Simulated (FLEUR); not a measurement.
System: Os, space group P6_3/mmc (No. 194).

The given structure:
```
Os
1.0
     2.73410    0.00000    0.00000
    -1.36705    2.36780    0.00000
     0.00000    0.00000    4.31970
Os
2
Direct
  0.66667 0.33333 0.75000
  0.33333 0.66667 0.25000
```

Computed with FLEUR MaX-R8.1 (later development tree): all-electron LAPW DFT, no spin polarisation; energies at scaled volumes of the given cell, shape and fractions fixed, counted from the fit's minimum, third-order Birch-Murnaghan fit. Level: revPBE.

k mesh 11×11×6; occupations Fermi–Dirac; smearing width 0.05 eV; potentials all electron; program settings basis FLAPW, kmax 4.32 1/bohr.

What does the calculation give for the energy against volume? The volume takes the values 13.14, 13.42, 13.98, 14.54, 14.82 Å³/atom.

A third-order Birch–Murnaghan fit gives V0 = 14.39 Å³/atom, B0 = 388 GPa and B′ = 4.7. The energy is 155 meV/atom at volume 13.14 Å³/atom and 15 meV/atom at 14.82 Å³/atom; the lowest computed point is at volume 14.54 Å³/atom (2 meV/atom).

```tsv
volume (Å³/atom)	energy (meV/atom)
13.14	155
13.42	90
13.98	15
14.54	2
14.82	15
```

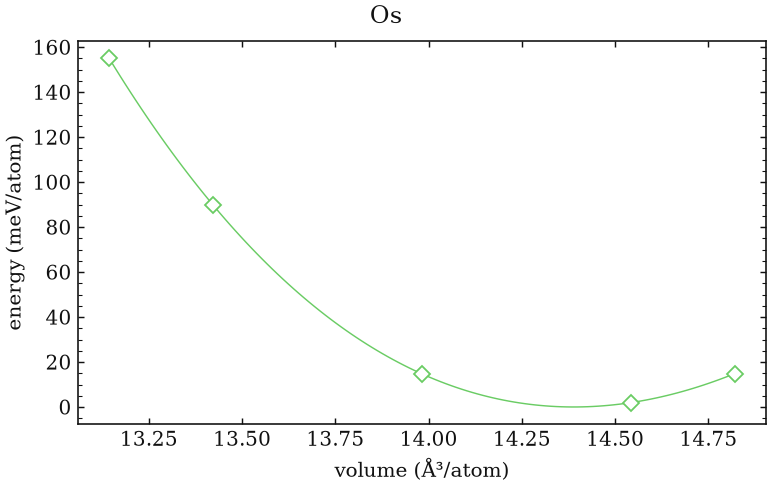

Caveats: shape and atomic fractions are frozen while scaling, which makes layered, chain and framework solids too stiff.
